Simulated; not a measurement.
# TmH2W: a trial structure relaxed

The task: take a trial cell of TmH2W to zero force and stress.

Method: DFT PBE, scalar-relativistic, plane waves, PAW; 4f electrons in the core of a trivalent norm-conserving potential.

2 further runs of the same task are left out: 1 that didn't finish, 1 set aside as unsound or not needed.

## 1. The starting structure

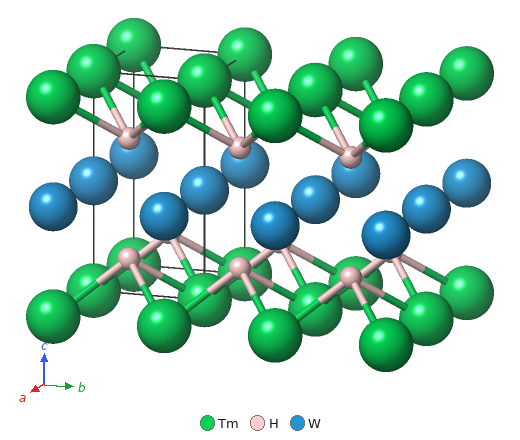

Start, viewed slightly off an axis; thulium green, hydrogen pink, tungsten blue. 2×3×1 cells are drawn. Atoms on the faces are drawn again on the opposite ones.

As a file:

```
Tm H W
1.0
     3.09189    0.00000    0.00000
     0.00000    3.09189    0.00000
     0.00000    0.00000    5.91233
Tm H W
1 2 1
Cartesian
  0.0000 0.0000 0.0000
  1.5459 1.5459 1.3366
  1.5459 1.5459 4.5757
  0.0000 0.0000 2.9562
```

Recipe of the guess: species swapped into a database cell of HfInPd2 (P4/mmm, No. 123), with Tm on the Hf sites, W on the In sites and H on the Pd sites. The dimensions are guesses.

## 2. A first look at the guess

input.yaml reads:

```yaml
crystal:
  lattice:
    - [3.09188637, 0.0, 0.0]
    - [0.0, 3.09188637, 0.0]
    - [0.0, 0.0, 5.91233337]
  atoms:
    - { symbol: Tm, position: [0.0, 0.0, 0.0] }
    - { symbol: H, position: [0.5, 0.5, 0.22607499] }
    - { symbol: H, position: [0.5, 0.5, 0.77392501] }
    - { symbol: W, position: [0.0, 0.0, 0.5] }
basis:
  ecutwfc: 690
kpoints:
  mp_grid: { grid: [6, 6, 4] }
hamiltonian:
  xc: pbe
  pseudopotentials:
    kind: paw
    paw: { Tm: "pseudopotentials/pbe/nc/lanthanide_3plus/Tm.nc.paw" }
scf:
  occupations: { method: gaussian, width: 0.1 }
  lower_state_search: "off"
output:
  forces: true
  stress: true
  eigenvalues: true
```

The run is started by

```
dft run input.yaml --threads 1 --pin off --max-ram 2560MiB --backend cpu --events-out ev --progress --plain --runs-dir out
```

The log of the run (excerpt; [...] marks lines left out):

```text
[...]
SCF converged after 8 iterations
Free energy (F): -11660.675428 eV
[...]
E sigma→0 (E₀):  -11660.667036 eV
Entropy (-TS):   -0.016784 eV (-4.196 meV/atom)
Fermi energy:    11.797800 eV
[...]
--- Forces (eV/Å), atoms counted from 1 ---
  atom   1  Tm    -0.00000000     0.00000000     0.00000000
  atom   2  H      0.00000000     0.00000000    -0.09017774
  atom   3  H      0.00000000     0.00000000     0.09017774
  atom   4  W      0.00000000    -0.00000000     0.00000000
[...]
--- Stress (GPa, compression-positive) ---
      -18.704829       0.000000       0.000000
        0.000000     -18.704829       0.000000
        0.000000       0.000000      -9.319945
  P = ⅓ Tr σ = -15.5765 GPa (-155.765 kbar)
--- Band table (eV; the first three rows and the last of 30) ---
  k-point 0: bands = ["-62.4828", "-40.6099", "-26.5868", "-26.5868", "-26.5678", "-13.4171", "-13.0998", "-13.0998", "3.3861", "7.3909", "8.1226", "9.3408", "9.9158", "11.7202", "12.5204", "12.5204", "14.0537", "17.5030"]
[...]
```

Wall time 10 s (1 thread of AMD EPYC (Zen 3), shared host); peak memory 0.37 GiB.

From the probe: pressure -15.6 GPa, largest force 0.09 eV/Å, gap on this mesh none (metal). A guess like this is first relaxed loosely on the coarse mesh.

## 3. Coarse relaxation

Changes to input.yaml since step 2:

```diff
@@ -26 +26,6 @@
   eigenvalues: true
+relax:
+  adjacent_minimum: "off"
+  f_tol: 0.04
+  max_steps: 70
+  cell: { stress_tol: 0.4 }
```

The run is started by

```
dft run input.yaml --threads 1 --pin off --max-ram 2560MiB --backend cpu --events-out ev --progress --plain --runs-dir out
```

The log of the run:

```text
Warning: RAYON_NUM_THREADS=1 ignored (pool sized by the plan → 1); use --threads N
Tm: read from a norm-conserving record beside PAW files; such a site has no one-centre terms, and under a hybrid no exact exchange with its core (scaled_semilocal), whatever hamiltonian.pseudopotentials.frozen_core_exchange says
Engine: dft, x86_64-unknown-linux-gnu
Pseudopotentials: kind: paw
Pseudopotential: Tm, nc, valence charge 11, recommended cutoff 680.284656 eV (normal), <dir>
Pseudopotential: H, paw, valence charge 1, recommended cutoff 420 eV (normal), H.paw
Pseudopotential: W, paw, valence charge 14, recommended cutoff 420 eV (normal), W.paw
Functional definition: PBE
  parameter kappa = 0.804
  parameter beta = 0.06672455060314922
  exchange = pbe_x(kappa = kappa, mu = beta*pi^2/3)
  correlation = pbe_c(beta = beta)
Crystal: 4 atoms, lattice volume = 56.520 Å³
Basis set: ecut = 690 eV, 2369 PW (Γ), exchange–correlation on 54×54×108 points (8 copies of the dense FFT grid, shifted against one another)
Bands: 18, of which v1, the nominal top of the filled ones, is band 14 counted from 1 (13 counted from 0)
Symmetry: 16 space group operations
Space group: P4/mmm (ITA 123), of the structure as read, at distance tolerance 3.8e-5 Å
k-points: 30 of 144
Non-local potential: Tm, projectors of the file, l = 0: 2, l = 1: 2, l = 2: 2, l = 3: 1
Non-local potential: H, projectors of the file, l = 0: 2, l = 1: 1
Non-local potential: W, projectors of the file, l = 0: 3, l = 1: 2, l = 2: 2, l = 3: 1
PAW form: soft (Blöchl's): semilocal exchange-correlation on the pseudo side does not see the compensation charge
PAW one-centre angular grid: H, 110 points (default); XC on 64 Gauss nodes
PAW one-centre angular grid: W, 590 points (default); XC on 64 Gauss nodes
Initial density: superposition of atomic densities (chi_scale 0.1, normalization cell, long waves kept (reshape's long-wave potential 0.01 eV rms))
Initial wavefunctions: pseudopotential atomic-orbital guess
Functional: x = pbe(κ = 0.804, μ = 0.2195149727645171), c = pbe(β = 0.06672455060314922)
SCF iter   1: F=—  HF=-11668.864678 eV  |F-HF|=—  |Δ(HF+E_count)|=         —  Δρ=1.60e-1  dr2=7.82e1  ethr=3.10e-3  ⟨swp⟩=4.9  Hψ=2205  notcnv=0
preconditioner: auto → Kerker (q_TF=auto, 2.412 Å⁻¹)  [metal: Δε(μ)=0.071 eV  Ē_g=5.085 eV  σ=0.100 eV  W_gap=0.34  n_scr=16 (ndim 8)  ℏωp=16.4 eV  f_vac=0.000  D(μ)=2.31/eV (n_scr^D=16)]
SCF iter   2: F=—  HF=-11660.801497 eV  |F-HF|=—  |Δ(HF+E_count)|=    8.06e0  Δρ=2.92e-2  dr2=9.33e-1  ethr=3.10e-3  ⟨swp⟩=3.8  Hψ=1497  notcnv=0  defer=4
SCF iter   3: F=—  HF=-11660.723562 eV  |F-HF|=—  |Δ(HF+E_count)|=   7.79e-2  Δρ=1.63e-2  dr2=2.35e-1  ethr=3.10e-3  ⟨swp⟩=1.2  Hψ=777  notcnv=0  defer=3
SCF iter   4: F=—  HF=-11660.678689 eV  |F-HF|=—  |Δ(HF+E_count)|=   4.49e-2  Δρ=3.68e-3  dr2=2.86e-2  ethr=8.69e-4  ⟨swp⟩=2.0  Hψ=825  notcnv=0  defer=5
SCF iter   5: F=—  HF=-11660.675645 eV  |F-HF|=—  |Δ(HF+E_count)|=   3.04e-3  Δρ=1.32e-3  dr2=1.07e-3  ethr=1.06e-4  ⟨swp⟩=1.6  Hψ=585  notcnv=0  defer=5
SCF iter   6: F=—  HF=-11660.675428 eV  |F-HF|=—  |Δ(HF+E_count)|=   2.16e-4  Δρ=4.17e-4  dr2=7.58e-5  ethr=3.98e-6  ⟨swp⟩=2.2  Hψ=764  notcnv=0  defer=5
SCF iter   7: F=—  HF=-11660.675428 eV  |F-HF|=—  |Δ(HF+E_count)|=   4.89e-7  Δρ=8.13e-5  dr2=4.78e-6  ethr=2.81e-7  ⟨swp⟩=1.6  Hψ=576  notcnv=0  defer=5
SCF iter   8: F=-11660.675428 eV  HF=-11660.675428 eV  |F-HF|=5.67e-9  |Δ(HF+E_count)|=   3.32e-7  Δρ=1.03e-5  dr2=5.44e-8  ethr=3.70e-10  ⟨swp⟩=5.5  Hψ=2697  notcnv=0
SCF 1 converged in 8 iterations: F = -11660.675428 eV  dr2 = 5.44e-8
relax step   1: F+E_penalty+E_count = -11660.67542829 eV  Δ(F+E_penalty+E_count) = +0.000e0 eV  max|allowed force component| = 9.018e-2 eV/Å  Δτ_max = 0.0000 Å  P = -15.577 GPa  Ω = 56.520 Å³  (8 SCF iters, dr2 threshold 1.00e-7 eV, accepted)
Crystal: 4 atoms, lattice volume = 50.012 Å³
Basis set: ecut = 690 eV, 2057 PW (Γ), exchange–correlation on 54×54×108 points (8 copies of the dense FFT grid, shifted against one another)
Initial density: handed on by an earlier stage of this run
Initial wavefunctions: those handed on with the density
SCF iter   1: F=—  HF=-11661.405798 eV  |F-HF|=—  |Δ(HF+E_count)|=         —  Δρ=2.75e-2  dr2=1.95e0  ethr=3.10e-3  ⟨swp⟩=5.3  Hψ=2635  notcnv=0
preconditioner: auto → Kerker (q_TF=auto, 2.462 Å⁻¹)  [metal: Δε(μ)=0.006 eV  Ē_g=4.915 eV  σ=0.100 eV  W_gap=0.03  n_scr=16 (ndim 8)  ℏωp=17.4 eV  f_vac=0.000  D(μ)=3.84/eV (n_scr^D=46)]
SCF iter   2: F=—  HF=-11661.241777 eV  |F-HF|=—  |Δ(HF+E_count)|=   1.64e-1  Δρ=6.12e-3  dr2=2.40e-2  ethr=3.10e-3  ⟨swp⟩=2.0  Hψ=865  notcnv=0  defer=4
SCF iter   3: F=—  HF=-11661.237714 eV  |F-HF|=—  |Δ(HF+E_count)|=   4.06e-3  Δρ=3.52e-3  dr2=1.21e-2  ethr=8.87e-5  ⟨swp⟩=1.1  Hψ=543  notcnv=0  defer=7
SCF iter   4: F=—  HF=-11661.234633 eV  |F-HF|=—  |Δ(HF+E_count)|=   3.08e-3  Δρ=6.69e-4  dr2=7.36e-4  ethr=4.46e-5  ⟨swp⟩=2.2  Hψ=754  notcnv=0  defer=7
SCF iter   5: F=—  HF=-11661.234546 eV  |F-HF|=—  |Δ(HF+E_count)|=   8.75e-5  Δρ=1.34e-4  dr2=1.31e-5  ethr=2.73e-6  ⟨swp⟩=1.7  Hψ=582  notcnv=0  defer=7
SCF iter   6: F=—  HF=-11661.234549 eV  |F-HF|=—  |Δ(HF+E_count)|=   3.58e-6  Δρ=2.51e-5  dr2=2.55e-7  ethr=1.48e-9  ⟨swp⟩=5.3  Hψ=2596  notcnv=0
SCF iter   7: F=-11661.234549 eV  HF=-11661.234549 eV  |F-HF|=7.76e-9  |Δ(HF+E_count)|=   6.16e-8  Δρ=4.28e-6  dr2=1.41e-8  ethr=9.44e-10  ⟨swp⟩=2.1  Hψ=1685  notcnv=0
SCF 2 converged in 7 iterations: F = -11661.234549 eV  dr2 = 1.41e-8
relax step   2: F+E_penalty+E_count = -11661.23454915 eV  Δ(F+E_penalty+E_count) = -5.591e-1 eV  max|allowed force component| = 1.609e-2 eV/Å  Δτ_max = 0.0082 Å  P = -7.867 GPa  Ω = 50.012 Å³  energy of the carried Pulay correction = +7.722e-3 eV  (7 SCF iters, dr2 threshold 4.00e-7 eV, accepted)
Crystal: 4 atoms, lattice volume = 45.119 Å³
Basis set: ecut = 690 eV, 1829 PW (Γ), exchange–correlation on 54×54×108 points (8 copies of the dense FFT grid, shifted against one another)
SCF iter   1: F=—  HF=-11661.561069 eV  |F-HF|=—  |Δ(HF+E_count)|=         —  Δρ=2.84e-2  dr2=1.83e0  ethr=3.10e-3  ⟨swp⟩=5.5  Hψ=2680  notcnv=0
preconditioner: auto → Kerker (q_TF=auto, 2.505 Å⁻¹)  [metal: Δε(μ)=0.045 eV  Ē_g=5.363 eV  σ=0.100 eV  W_gap=0.24  n_scr=16 (ndim 8)  ℏωp=18.3 eV  f_vac=0.000  D(μ)=3.60/eV (n_scr^D=38)]
SCF iter   2: F=—  HF=-11661.381386 eV  |F-HF|=—  |Δ(HF+E_count)|=   1.80e-1  Δρ=6.96e-3  dr2=5.32e-2  ethr=3.10e-3  ⟨swp⟩=2.1  Hψ=838  notcnv=0  defer=2
SCF iter   3: F=—  HF=-11661.373290 eV  |F-HF|=—  |Δ(HF+E_count)|=   8.10e-3  Δρ=4.14e-3  dr2=1.25e-2  ethr=1.97e-4  ⟨swp⟩=1.0  Hψ=532  notcnv=0  defer=8
SCF iter   4: F=—  HF=-11661.369601 eV  |F-HF|=—  |Δ(HF+E_count)|=   3.69e-3  Δρ=6.70e-4  dr2=5.33e-4  ethr=4.65e-5  ⟨swp⟩=2.2  Hψ=740  notcnv=0  defer=8
SCF iter   5: F=—  HF=-11661.369544 eV  |F-HF|=—  |Δ(HF+E_count)|=   5.70e-5  Δρ=1.49e-4  dr2=1.13e-5  ethr=1.98e-6  ⟨swp⟩=2.0  Hψ=664  notcnv=0  defer=8
SCF iter   6: F=—  HF=-11661.369550 eV  |F-HF|=—  |Δ(HF+E_count)|=   6.15e-6  Δρ=3.18e-5  dr2=9.27e-7  ethr=4.17e-8  ⟨swp⟩=1.4  Hψ=571  notcnv=0  defer=8
SCF iter   7: F=-11661.369550 eV  HF=-11661.369550 eV  |F-HF|=2.08e-8  |Δ(HF+E_count)|=   7.54e-8  Δρ=5.05e-6  dr2=2.66e-8  ethr=1.48e-9  ⟨swp⟩=5.7  Hψ=2056  notcnv=0
SCF 3 converged in 7 iterations: F = -11661.369550 eV  dr2 = 2.66e-8
relax step   3: F+E_penalty+E_count = -11661.36955025 eV  Δ(F+E_penalty+E_count) = -1.350e-1 eV  max|allowed force component| = 5.650e-2 eV/Å  Δτ_max = 0.0067 Å  P = +2.981 GPa  Ω = 45.119 Å³  energy of the carried Pulay correction = +1.418e-2 eV  (7 SCF iters, dr2 threshold 4.00e-7 eV, accepted)
[... from here on, the SCF cycles and remarks between the steps are left out ...]
relax step   4: F+E_penalty+E_count = -11661.38121752 eV  Δ(F+E_penalty+E_count) = -1.167e-2 eV  max|allowed force component| = 5.597e-2 eV/Å  Δτ_max = 0.0262 Å  P = -0.323 GPa  Ω = 46.399 Å³  energy of the carried Pulay correction = +1.243e-2 eV  (6 SCF iters, dr2 threshold 4.00e-7 eV, accepted)
relax step   5: F+E_penalty+E_count = -11661.38570833 eV  Δ(F+E_penalty+E_count) = -4.491e-3 eV  max|allowed force component| = 5.645e-2 eV/Å  Δτ_max = 0.0331 Å  P = -0.223 GPa  Ω = 46.454 Å³  energy of the carried Pulay correction = +1.236e-2 eV  (5 SCF iters, dr2 threshold 4.00e-7 eV, accepted)
relax step   6: F+E_penalty+E_count = -11661.38974749 eV  Δ(F+E_penalty+E_count) = -4.039e-3 eV  max|allowed force component| = 4.125e-2 eV/Å  Δτ_max = 0.0348 Å  P = -0.188 GPa  Ω = 46.561 Å³  energy of the carried Pulay correction = +1.221e-2 eV  (5 SCF iters, dr2 threshold 4.00e-7 eV, accepted)
relax step   7: F+E_penalty+E_count = -11661.39326636 eV  Δ(F+E_penalty+E_count) = -3.519e-3 eV  max|allowed force component| = 1.546e-4 eV/Å  Δτ_max = 0.0867 Å  P = +0.345 GPa  Ω = 46.738 Å³  energy of the carried Pulay correction = +1.198e-2 eV  (7 SCF iters, dr2 threshold 1.06e-7 eV, accepted)
relax step   8: F+E_penalty+E_count = -11661.39707470 eV  Δ(F+E_penalty+E_count) = -3.808e-3 eV  max|allowed force component| = 1.839e-2 eV/Å  Δτ_max = 0.0545 Å  P = +0.219 GPa  Ω = 47.159 Å³  energy of the carried Pulay correction = +1.141e-2 eV  (6 SCF iters, dr2 threshold 4.00e-7 eV, accepted)
relax step   9: F+E_penalty+E_count = -11661.39347239 eV  Δ(F+E_penalty+E_count) = +3.602e-3 eV  max|allowed force component| = 1.132e-1 eV/Å  Δτ_max = 0.0834 Å  P = +0.402 GPa  Ω = 47.633 Å³  energy of the carried Pulay correction = +1.079e-2 eV  (6 SCF iters, dr2 threshold 4.00e-7 eV, rejected (line search))
relax step  10: F+E_penalty+E_count = -11661.39823635 eV  Δ(F+E_penalty+E_count) = -1.162e-3 eV  max|allowed force component| = 1.719e-2 eV/Å  Δτ_max = 0.0237 Å  P = -0.019 GPa  Ω = 47.467 Å³  energy of the carried Pulay correction = +1.101e-2 eV  (8 SCF iters, accepted)
Basis set: ecut = 690 eV, 1965 PW (Γ), exchange–correlation on 48×48×108 points (8 copies of the dense FFT grid, shifted against one another)
Initial wavefunctions: pseudopotential atomic-orbital guess (no wavefunctions were taken with the density)
iter 1 solved again at ethr=5.19e-8 eV; its pass at ethr=3.10e-3 eV (dr2=1.40e-5 eV) is discarded
SCF iter   1: F=—  HF=-11661.394321 eV  |F-HF|=—  |Δ(HF+E_count)|=         —  Δρ=3.94e-4  dr2=4.08e-6  ethr=5.19e-8  ⟨swp⟩=3.0  Hψ=3889  notcnv=0
preconditioner: auto → Kerker (q_TF=auto, 2.483 Å⁻¹)  [metal: Δε(μ)=0.040 eV  Ē_g=5.063 eV  σ=0.100 eV  W_gap=0.23  n_scr=16 (ndim 8)  ℏωp=17.9 eV  f_vac=0.000  D(μ)=3.19/eV (n_scr^D=38)]
SCF iter   2: F=—  HF=-11661.394337 eV  |F-HF|=—  |Δ(HF+E_count)|=   1.58e-5  Δρ=2.05e-4  dr2=1.11e-6  ethr=1.51e-8  ⟨swp⟩=1.3  Hψ=571  notcnv=0
SCF iter   3: F=—  HF=-11661.394342 eV  |F-HF|=—  |Δ(HF+E_count)|=   4.99e-6  Δρ=3.11e-6  dr2=3.02e-9  ethr=4.13e-9  ⟨swp⟩=2.0  Hψ=864  notcnv=0
SCF iter   4: F=-11661.394342 eV  HF=-11661.394342 eV  |F-HF|=1.87e-9  |Δ(HF+E_count)|=  6.28e-10  Δρ=1.29e-6  dr2=2.28e-9  ethr=9.48e-12  ⟨swp⟩=5.0  Hψ=2026  notcnv=0
SCF 11 converged in 4 iterations: F = -11661.394342 eV  dr2 = 2.28e-9
relax step  11: F+E_penalty+E_count = -11661.39434176 eV  Δ(F+E_penalty+E_count) = +3.895e-3 eV  max|allowed force component| = 1.712e-2 eV/Å  Δτ_max = 0.0000 Å  P = -0.157 GPa  Ω = 47.467 Å³  stress off target by 2.48e-1 GPa  SCF on the basis re-selected at this cell (its energy is not comparable with the rows above)  (4 SCF iters)
basis re-selected at this cell: Δ(F+E_penalty+E_count) = +3.895e-3 eV, ΔP = -0.138 GPa vs the last step (what re-selecting the basis moved, of the pressure what is left beyond the Pulay correction that the steps carried, after the strain that the cell walked since its last selection, with what the two solves' SCF thresholds leave and, on support functions, any second-order correction that the steps lacked; it is no measure of the basis error at this ecutwfc). The dense FFT grid was sized anew with the basis: this SCF ran on 24×24×54 points, the steps before it on 27×27×54, so part of this shift can come from that change (see relax.cell in the input reference). This SCF's stress stands 2.48e-1 GPa from its target on what of the cell is left free (relax.cell.stress_tol is 4.00e-1 GPa) and its largest allowed force component is 1.71e-2 eV/Å (relax.f_tol is 4.00e-2 eV/Å): within both
SCF converged after 4 iterations
Free energy (F): -11661.394342 eV
Harris-Foulkes:  -11661.394342 eV  (|F-HF|=1.87e-9)
Internal energy: -11661.378411 eV  (E = F + TS)
E sigma→0 (E₀):  -11661.386376 eV
Entropy (-TS):   -0.015931 eV (-3.983 meV/atom)
Fermi energy:    14.355164 eV
--- Per-component energies (eV) ---
  E_band       = -277.630659
  E_kinetic    = 791.332940
  E_local      = -1410.549006  (includes V_loc(G=0)·N_el)
  E_nonlocal   = -11.496802
  E_hartree    = 476.068269
  E_xc         = -601.782623
  E_vxc        = -472.846749  (∫ρ·V_xc dr)
  E_paw        = -8563.606937  (= ΣΔE_a)
  E_vpaw       = -126.206825  (= ΣTr[D̂ρ^β])
  E_aug_tail   = 0.000002  (compensation charges beyond the density's cutoff)
  E_ewald      = -2341.344253
  E_smearing   = -0.015931  (= −TS)
  E_closure    = -0.000000  (closes the sum)
  Σ components = -11661.394342   (vs F -11661.394342, Δ=0.00e0)
--- Forces (eV/Å), atoms counted from 1 ---
  atom   1  Tm     0.00000000    -0.00000000     0.00000000
  atom   2  H     -0.00000000     0.00000000    -0.01712480
  atom   3  H      0.00000000     0.00000000     0.01712480
  atom   4  W     -0.00000000     0.00000000     0.00000000
  max |Σ_I F_I| component: 3.00e-29 eV/Å
--- Stress (GPa, compression-positive) ---
       -0.248447       0.000000       0.000000
        0.000000      -0.248447       0.000000
        0.000000       0.000000       0.025741
  P = ⅓ Tr σ = -0.1571 GPa (-1.571 kbar)
--- Band table (eV; the first three rows and the last of 30) ---
  k-point 0: bands = ["-59.6225", "-37.7879", "-23.8575", "-23.4946", "-23.4946", "-10.7376", "-9.8139", "-9.8139", "5.1975", "9.3251", "9.7359", "11.2209", "12.0235", "13.6119", "16.1740", "16.1740", "18.2003", "20.7132"]
  k-point 1: bands = ["-59.6225", "-37.7880", "-23.8557", "-23.4946", "-23.4946", "-10.7507", "-9.8139", "-9.8139", "5.5081", "7.9885", "10.9330", "11.2347", "12.4757", "13.5823", "16.2829", "16.2829", "18.0541", "18.2010"]
  k-point 2: bands = ["-59.6225", "-37.7881", "-23.8540", "-23.4946", "-23.4946", "-10.7641", "-9.8140", "-9.8140", "6.0602", "7.0325", "11.2487", "11.4120", "13.3214", "13.5525", "16.4013", "16.4042", "16.4042", "18.2017"]
  k-point 29: bands = ["-59.5335", "-37.4091", "-24.1219", "-24.1219", "-23.7024", "-11.5380", "-11.5380", "-10.1654", "7.7028", "9.7912", "12.8404", "12.8404", "14.0270", "14.3760", "14.3760", "15.0865", "17.7849", "19.6599"]
--- Relaxed structure (10 steps of the walk, 9 accepted, 1 SCFs on fresh bases) ---
  F+E_penalty+E_count = -11661.39434176 eV   max|allowed force component| = 1.712e-2 eV/Å   (the final SCF, on the basis selected at the relaxed cell)
  cell:  # Å, volume = 47.4670 Å³
    - [2.798963008738645, 1.9783609936059894e-33, 0.0]
    - [1.9783609936059894e-33, 2.798963008738645, 0.0]
    - [0.0, 0.0, 6.058951199302993]
  atoms:
    - { symbol: Tm, position: [-3.5305665969464748e-34, 1.1320441827907286e-34, 7.335189710288644e-20] }
    - { symbol: H, position: [0.49999999999999994, 0.49999999999999994, 0.1820403619214709] }
    - { symbol: H, position: [0.49999999999999994, 0.49999999999999994, 0.8179596380785289] }
    - { symbol: W, position: [2.9320005164166107e-34, -1.0067346171513464e-34, 0.5] }
```

Wall time 1.9 min (1 thread of AMD EPYC (Zen 3), shared host); peak memory 0.39 GiB.

The steps of the relaxation:

```
step  E - E(step 1) (eV/cell)  largest force component (eV/Å)  pressure (GPa)  volume (Å³)
   1                   0.0000                          0.0902          -15.58        56.52
   2                  -0.5591                          0.0161           -7.87        50.01
   3                  -0.6941                          0.0565            2.98        45.12
   4                  -0.7058                          0.0560           -0.32        46.40
   5                  -0.7103                          0.0565           -0.22        46.45
   6                  -0.7143                          0.0413           -0.19        46.56
   7                  -0.7178                          0.0002            0.34        46.74
   8                  -0.7216                          0.0184            0.22        47.16
   9                  -0.7180                          0.1132            0.40        47.63
  10                  -0.7228                          0.0172           -0.02        47.47
  11                  -0.7189                          0.0171           -0.16        47.47
```

Step 1 is the start. Step 11 repeats the geometry before it on a plane-wave basis chosen anew for that cell, so its energy need not be comparable with the rows above. Step 9 was tried and not accepted.

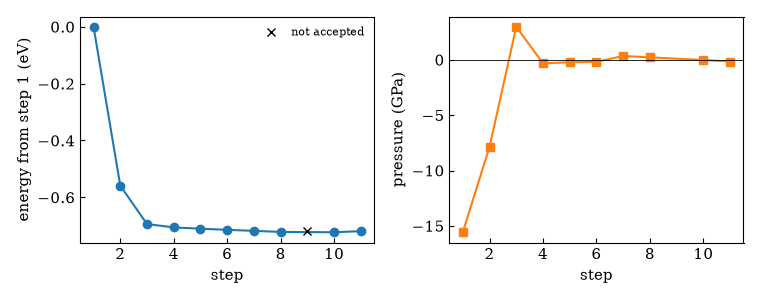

Energy and pressure along the relaxation.

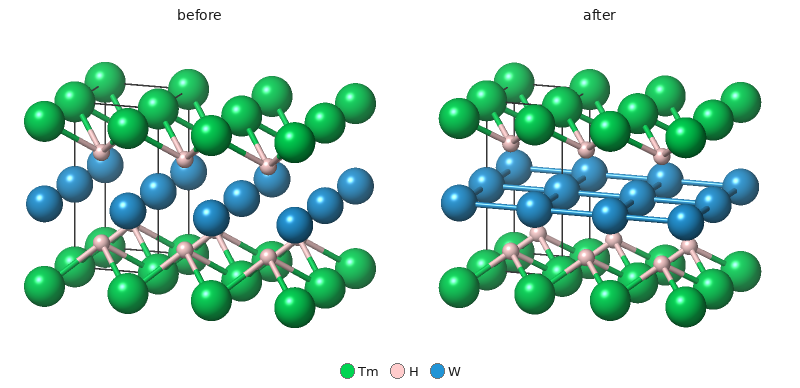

The structure before (left) and after (right) the relaxation, drawn at the same scale.

|  | before | after | change |
| --- | --- | --- | --- |
| a (Å) | 3.092 | 2.799 | -9.5 % |
| b (Å) | 3.092 | 2.799 | -9.5 % |
| c (Å) | 5.912 | 6.059 | +2.5 % |
| volume (Å³/atom) | 14.13 | 11.87 | -16.0 % |
| shortest distance (Å) | 2.563 | 2.206 | -13.9 % |
| space group (0.01 Å) | P4/mmm | P4/mmm | same |

The run keeps the 16 symmetry operations of the start, so it could not have lowered the symmetry.

(Continued in part 2 of 2.)
